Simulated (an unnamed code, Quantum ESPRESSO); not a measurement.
System: SrC2, space group I4/mmm.

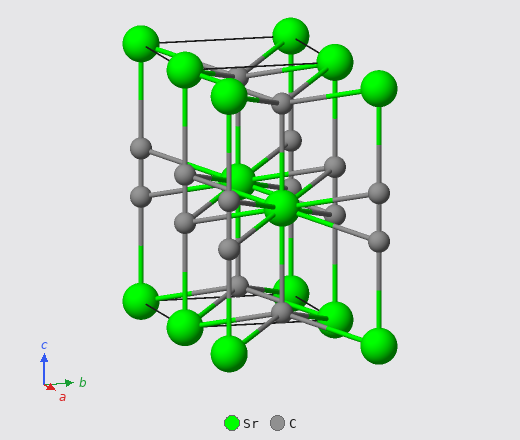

The structure (strontium green, carbon grey). 2×1×1 conventional cells are drawn. Some periodic images of atoms are drawn too.

```xyz
3
Lattice="-1.9934 1.9934 3.3386 1.9934 -1.9934 3.3386 1.9934 1.9934 -3.3386" Properties=species:S:1:pos:R:3 pbc="T T T"
Sr    0.0000    0.0000    0.0000
C     0.0000    0.0000    2.7117
C     0.0000    0.0000    3.9655
```

Method: DFT LDA, scalar-relativistic, plane waves, PseudoDojo norm-conserving pseudopotentials (unnamed code). Run with cutoff 1006.82 eV, 8×8×8 k-mesh, fixed occupations.

Static, non-resonant; transverse modes.

**Question.** Give the Raman spectrum at this level of theory.

3 atoms give 6 optical modes at Γ; symmetry groups them and decides which can show, and 2 distinct lines are stronger than 1 % of the strongest. The crystal has an inversion centre, so only even (g) modes are Raman active. The Raman spectrum is led by the line at 1886 cm⁻¹ (A1g).

Raman lines, with heights relative to the strongest:

| position (cm⁻¹) | label | Raman activity (Å⁴/amu), powder, relative |
| --- | --- | --- |
| 208 | Eu | 0.0 |
| 245 | Eg | 1.7 |
| 256 | A2u | 0.0 |
| 1886 | A1g | 100 |

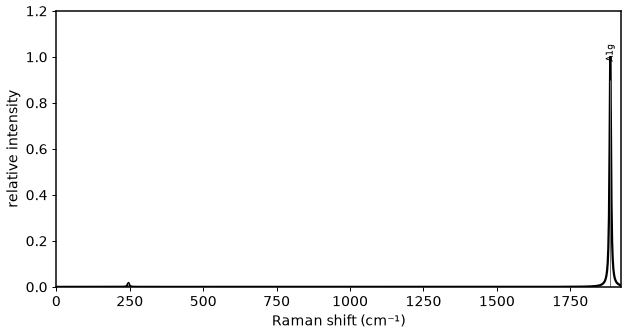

The Raman spectrum, broadened with Lorentzians of width 6 cm⁻¹; bars mark the lines.

Measured cost: 3.5 min on 8 threads of Arm Neoverse V1, shared host (unnamed code, DFPT phonons and Raman tensors, LDA, SrC2, 3 atoms, k-mesh 8×8×8, cutoff 1006.8 eV).

[Host names and launcher messages were left out of these logs when they were recorded.]

[Logs are printed without paths, hosts, clocks, repeated set-up lines and the standing remarks that a program may print on its own settings, such as how far it seeks lower states.]

[Hosts, paths, dates, database ids (printed as entryN), source tags and the programs' standing remarks are cut or masked in the printed files.]

[This study's Quantum ESPRESSO runs used a patched development version (8.0dev).]
